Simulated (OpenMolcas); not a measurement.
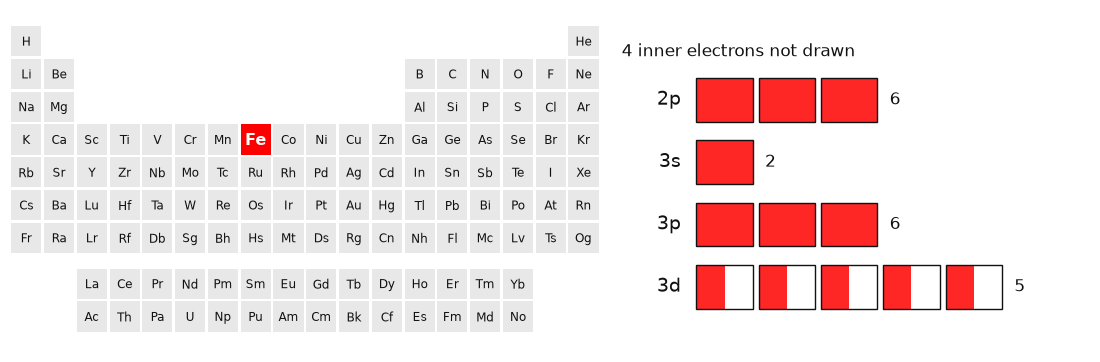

Left, the place of iron in the periodic table; right, the outer shells of the leading configuration of the lowest level: a box for each of the 2l + 1 orbitals, shaded by the share of the shell that is filled, with the electron count at the right.

**Fe³⁺: multiconfigurational calculation (part 1 of 2)**

- system: Fe³⁺, among 2 point charges of −2 e at 1.94 Å, linear (D∞h), whose field is part of the energies.
- method: state-averaged CASSCF, active space 5 electrons in the shell 3d, basis ANO-RCC-VDZP, DKH2 scalar Hamiltonian, spin-orbit coupling by RASSI with atomic mean-field integrals (OpenMolcas)

### The input
```
&GATEWAY
Coord
1

Fe 0.0 0.0 0.0
Basis=ANO-RCC-VDZP
Group=XYZ
NoMove
AngMom=0.0 0.0 0.0
AMFI
XField
1 Angstrom 0
0.000000 0.000000 1.940000 -2.000000
&SEWARD
&RASSCF
FileOrb=start.orb
Symmetry=1
Spin=6
nActEl=5 0 0
Inactive=3 6
Ras2=5 0
CIRoot=1 1 1
SDav=1
CIMx=300
Iter=120 100
PrWF=0.3
OrbListing=Nothing
MaxOrb=0
>>> COPY $Project.JobIph JOB001
&RASSCF
FileOrb=start.orb
Symmetry=1
Spin=4
nActEl=5 0 0
Inactive=3 6
Ras2=5 0
CIRoot=24 24 1
SDav=24
CIMx=300
Iter=120 100
PrWF=0.3
OrbListing=Nothing
MaxOrb=0
>>> COPY $Project.JobIph JOB002
&RASSCF
FileOrb=start.orb
Symmetry=1
Spin=2
nActEl=5 0 0
Inactive=3 6
Ras2=5 0
CIRoot=75 75 1
SDav=75
CIMx=300
Iter=120 100
PrWF=0.3
OrbListing=Nothing
MaxOrb=0
>>> COPY $Project.JobIph JOB003
&RASSI
NrOfJobIphs=3 1 24 75
1
1 2 3 4 5 6 7 8 9 10 11 12 13 14 15 16 17 18 19 20 21 22 23 24
1 2 3 4 5 6 7 8 9 10 11 12 13 14 15 16 17 18 19 20 21 22 23 24 25 26 27
28 29 30 31 32 33 34 35 36 37 38 39 40 41 42 43 44 45 46 47 48 49 50 51
52 53 54 55 56 57 58 59 60 61 62 63 64 65 66 67 68 69 70 71 72 73 74 75
IphNames
JOB001
JOB002
JOB003
EJob
SpinOrbit
DIPRint=1.0
SOCoupling=1000.0
Subsets=2
Property=9
'ANGMOM' 1 'ANGMOM' 2 'ANGMOM' 3 'MLTPL  1' 1 'MLTPL  1' 2 'MLTPL  1' 3
'AMFI' 1 'AMFI' 2 'AMFI' 3
SOProperty=3
'ANGMOM' 1 'ANGMOM' 2 'ANGMOM' 3
```

The file start.orb holds starting orbitals from an earlier step. A driver script formed the levels outside the program, from RASSI's spin-orbit matrix and the active-space energies, averaged over the components of each term or state.

Hardware: 1 CPU thread, shared host.

### Output (extracts)
```
--- SEWARD ---
Basis set label: FE.ANO-RCC...5S4P2D1F.

      Electronic valence basis set:
      ------------------
      Associated Effective Charge  26.000000 au
      Associated Actual Charge     26.000000 au
      Nuclear Model: Point charge

      Shell  nPrim  nBasis  Cartesian Spherical Contaminant
         s      21       5        X
         p      15       4        X
         d      10       2                 X
         f       6       1                 X
                  Relativistic Douglas-Kroll-Hess integrals:
                    - DKH order of Hamiltonian: 2
                    - DKH order of Properties : 0
                  Atomic mean-field integrals
--- RASSCF ---
Wave function specifications:
      -----------------------------

      Number of closed shell electrons          18
      Number of electrons in active shells       5
      Max number of holes in RAS1 space          0
      Max nr of electrons in RAS3 space          0
      Number of inactive orbitals                9
      Number of active orbitals                  5
      Number of secondary orbitals              20
      Spin quantum number                      2.5
      State symmetry                             1
Orbital specifications:
      -----------------------

      Symmetry species                           1   2
                                                ag  au
      Frozen orbitals                            0   0
      Inactive orbitals                          3   6
      Active orbitals                            5   0
      RAS1 orbitals                              0   0
      RAS2 orbitals                              5   0
      RAS3 orbitals                              0   0
      Secondary orbitals                         7  13
      Deleted orbitals                           0   0
      Number of basis functions                 15  19
      Number of CSFs                             1
      Number of root(s) required                 1
      Iter CI   SX   CI       RASSCF       Energy    max ROT     max BLB   max BLB  Level Ln srch  Step   QN
          iter iter root      energy       change     param      element    value   shift minimum  type update
 Nr of preliminary CI iterations:   1
      Total energies have been shifted. Add                -1000.00 au
        1   1    7    1  -272.46556185    0.00E+00  -1.98E-01*   6  13 1  4.21E-01*  0.00   0.00    SX    NO
        2   1    7    1  -272.72273302   -2.57E-01* -6.76E-02    5  11 2  2.82E-01*  0.10   0.00    SX    NO
        3   1    6    1  -272.74837503   -2.56E-02*  4.63E-02    6  12 2 -1.07E-01*  0.00   0.00    SX    NO
        4   1    6    1  -272.75507837   -6.70E-03*  3.26E-02    5  11 2  7.46E-02*  0.03   0.00    SX    NO
        5   1    6    1  -272.75759200   -2.51E-03*  1.25E-02    6  12 2 -4.82E-02*  0.00   0.60    LS   YES
        6   1    5    1  -272.75981729   -2.23E-03*  4.19E-03    6   9 1 -2.20E-03*  0.00   1.06    QN   YES
        7   1    5    1  -272.75982919   -1.19E-05*  1.12E-03    6   9 1  9.34E-04*  0.00   0.78    QN   YES
        8   1    5    1  -272.75983091   -1.72E-06*  1.95E-04    6  12 2  1.72E-04*  0.00   0.89    QN   YES
        9   1    4    1  -272.75983097   -5.96E-08*  3.27E-05    6   9 1 -1.75E-05   0.00   0.91    QN   YES
       10   1    3    1  -272.75983097   -1.09E-09   3.28E-06    6   9 1  2.22E-06   0.00   0.95    QN   YES
      Convergence after 10 iterations
       11   1    3    1  -272.75983097   -9.55E-12   3.28E-06    5  11 2  3.70E-07   0.00   0.95    QN   YES
      Natural orbitals and occupation numbers for root  1
      sym 1:   1.000000   1.000000   1.000000   1.000000   1.000000
::    RASSCF root number  1 Total energy:  -1272.75983097
--- RASSCF ---
Wave function specifications:
      -----------------------------

      Number of closed shell electrons          18
      Number of electrons in active shells       5
      Max number of holes in RAS1 space          0
      Max nr of electrons in RAS3 space          0
      Number of inactive orbitals                9
      Number of active orbitals                  5
      Number of secondary orbitals              20
      Spin quantum number                      1.5
      State symmetry                             1
Orbital specifications:
      -----------------------

      Symmetry species                           1   2
                                                ag  au
      Frozen orbitals                            0   0
      Inactive orbitals                          3   6
      Active orbitals                            5   0
      RAS1 orbitals                              0   0
      RAS2 orbitals                              5   0
      RAS3 orbitals                              0   0
      Secondary orbitals                         7  13
      Deleted orbitals                           0   0
      Number of basis functions                 15  19
      Number of CSFs                            24
      Number of root(s) required                24
      Iter CI   SX   CI       RASSCF       Energy    max ROT     max BLB   max BLB  Level Ln srch  Step   QN
          iter iter root      energy       change     param      element    value   shift minimum  type update
 Nr of preliminary CI iterations:   1
      Total energies have been shifted. Add                -1000.00 au
        1   1    6    0  -272.54372728    0.00E+00   1.76E-02    5  12 1 -2.40E-02*  0.00   0.00    SX    NO
        2   1    6    0  -272.54480826   -1.08E-03*  9.17E-03    6  12 2 -2.63E-02*  0.00   0.00    SX    NO
        3   1    6    0  -272.54506231   -2.54E-04*  6.73E-03    6  12 2  1.49E-02*  0.00   0.00    SX    NO
        4   1    6    0  -272.54517369   -1.11E-04*  4.84E-03    6  12 2 -1.07E-02*  0.00   0.00    SX    NO
        5   1    6    0  -272.54522873   -5.50E-05*  1.96E-03    6  12 2  7.36E-03*  0.00   0.59    LS   YES
        6   1    4    0  -272.54527855   -4.98E-05* -4.82E-05    4  11 2  6.11E-05   0.00   1.01    QN   YES
        7   1    4    0  -272.54527856   -5.05E-09  -1.25E-05    6  10 1 -1.07E-05   0.00   0.91    QN   YES
      Convergence after  7 iterations
        8   1    4    0  -272.54527856   -1.62E-10  -1.25E-05    5  10 2 -2.54E-06   0.00   0.91    QN   YES
      Natural orbitals and occupation numbers for root  1
      sym 1:   1.000000   1.000000   0.462638   1.000000   1.537362
      Natural orbitals and occupation numbers for root  2
      sym 1:   1.537362   1.000000   0.462638   1.000000   1.000000
      Natural orbitals and occupation numbers for root  3
      sym 1:   1.275976   0.724024   1.000000   0.724024   1.275976
::    RASSCF root number  1 Total energy:  -1272.60342854
::    RASSCF root number  2 Total energy:  -1272.60342854
::    RASSCF root number  3 Total energy:  -1272.60212116
::    RASSCF root number  4 Total energy:  -1272.60212116
::    RASSCF root number  5 Total energy:  -1272.59343820
::    RASSCF root number  6 Total energy:  -1272.59343820
::    RASSCF root number  7 Total energy:  -1272.59274958
::    RASSCF root number  8 Total energy:  -1272.59274958
::    RASSCF root number  9 Total energy:  -1272.58885842
::    RASSCF root number 10 Total energy:  -1272.58712585
::    RASSCF root number 11 Total energy:  -1272.58712585
::    RASSCF root number 12 Total energy:  -1272.56638749
::    RASSCF root number 13 Total energy:  -1272.56041223
::    RASSCF root number 14 Total energy:  -1272.56041223
::    RASSCF root number 15 Total energy:  -1272.55225458
::    RASSCF root number 16 Total energy:  -1272.53238653
::    RASSCF root number 17 Total energy:  -1272.53238653
::    RASSCF root number 18 Total energy:  -1272.47514803
::    RASSCF root number 19 Total energy:  -1272.46585618
::    RASSCF root number 20 Total energy:  -1272.46585618
::    RASSCF root number 21 Total energy:  -1272.46549692
::    RASSCF root number 22 Total energy:  -1272.46549692
::    RASSCF root number 23 Total energy:  -1272.44900322
::    RASSCF root number 24 Total energy:  -1272.44900322
--- RASSCF ---
Wave function specifications:
      -----------------------------

      Number of closed shell electrons          18
      Number of electrons in active shells       5
      Max number of holes in RAS1 space          0
      Max nr of electrons in RAS3 space          0
      Number of inactive orbitals                9
      Number of active orbitals                  5
      Number of secondary orbitals              20
      Spin quantum number                      0.5
      State symmetry                             1
Orbital specifications:
      -----------------------

      Symmetry species                           1   2
                                                ag  au
      Frozen orbitals                            0   0
      Inactive orbitals                          3   6
      Active orbitals                            5   0
      RAS1 orbitals                              0   0
      RAS2 orbitals                              5   0
      RAS3 orbitals                              0   0
      Secondary orbitals                         7  13
      Deleted orbitals                           0   0
      Number of basis functions                 15  19
      Number of CSFs                            75
      Number of root(s) required                75
      Iter CI   SX   CI       RASSCF       Energy    max ROT     max BLB   max BLB  Level Ln srch  Step   QN
          iter iter root      energy       change     param      element    value   shift minimum  type update
 Nr of preliminary CI iterations:   1
      Total energies have been shifted. Add                -1000.00 au
        1   1    7    0  -272.41748441    0.00E+00  -9.85E-03    5  12 1 -1.39E-02*  0.00   0.00    SX    NO
        2   1    7    0  -272.41788383   -3.99E-04*  5.05E-03    6  12 2 -1.60E-02*  0.00   0.00    SX    NO
        3   1    7    0  -272.41797482   -9.10E-05* -3.69E-03    6  12 2  8.97E-03*  0.00   0.00    SX    NO
        4   1    6    0  -272.41801530   -4.05E-05* -2.52E-03    6  12 2 -6.44E-03*  0.00   0.00    SX    NO
        5   1    6    0  -272.41803484   -1.95E-05* -1.02E-03    6  12 2  4.41E-03*  0.00   0.59    LS   YES
        6   1    4    0  -272.41805238   -1.75E-05*  7.17E-06    5  12 1 -1.50E-05   0.00   1.01    QN   YES
        7   1    3    0  -272.41805238   -6.21E-10   5.64E-07    6  12 2 -1.57E-06   0.00   1.03    QN   YES
      Convergence after  7 iterations
        8   1    3    0  -272.41805238    4.55E-13   5.64E-07    6  12 2 -2.65E-07   0.00   1.03    QN   YES
      Natural orbitals and occupation numbers for root  1
      sym 1:   1.164025   1.000000   1.164025   1.000000   0.671950
      Natural orbitals and occupation numbers for root  2
      sym 1:   1.164025   1.000000   1.164025   1.000000   0.671950
      Natural orbitals and occupation numbers for root  3
      sym 1:   1.190681   0.877531   1.190681   0.877531   0.863577
::    RASSCF root number  1 Total energy:  -1272.52615474
::    RASSCF root number  2 Total energy:  -1272.52615474
::    RASSCF root number  3 Total energy:  -1272.52615135
::    RASSCF root number  4 Total energy:  -1272.52576496
::    RASSCF root number  5 Total energy:  -1272.52576496
::    RASSCF root number  6 Total energy:  -1272.52476396
::    RASSCF root number  7 Total energy:  -1272.52476396
::    RASSCF root number  8 Total energy:  -1272.52461212
::    RASSCF root number  9 Total energy:  -1272.52461212
::    RASSCF root number 10 Total energy:  -1272.52421791
::    RASSCF root number 11 Total energy:  -1272.52421791
::    RASSCF root number 12 Total energy:  -1272.51907739
::    RASSCF root number 13 Total energy:  -1272.51907739
::    RASSCF root number 14 Total energy:  -1272.50019739
::    RASSCF root number 15 Total energy:  -1272.50019739
::    RASSCF root number 16 Total energy:  -1272.49963489
::    RASSCF root number 17 Total energy:  -1272.49963489
::    RASSCF root number 18 Total energy:  -1272.49722570
::    RASSCF root number 19 Total energy:  -1272.49716028
::    RASSCF root number 20 Total energy:  -1272.49716028
::    RASSCF root number 21 Total energy:  -1272.49112467
::    RASSCF root number 22 Total energy:  -1272.49019508
::    RASSCF root number 23 Total energy:  -1272.49019508
::    RASSCF root number 24 Total energy:  -1272.48896829
::    RASSCF root number 25 Total energy:  -1272.48896829
::    RASSCF root number 26 Total energy:  -1272.48823688
::    RASSCF root number 27 Total energy:  -1272.48823688
::    RASSCF root number 28 Total energy:  -1272.48803993
::    RASSCF root number 29 Total energy:  -1272.48803993
::    RASSCF root number 30 Total energy:  -1272.47645649
```

(Continued in part 2.) Outcome of the run: converged.

Timing: the OpenMolcas run behind this took 46 s (wall time) on one thread (processor not recorded).
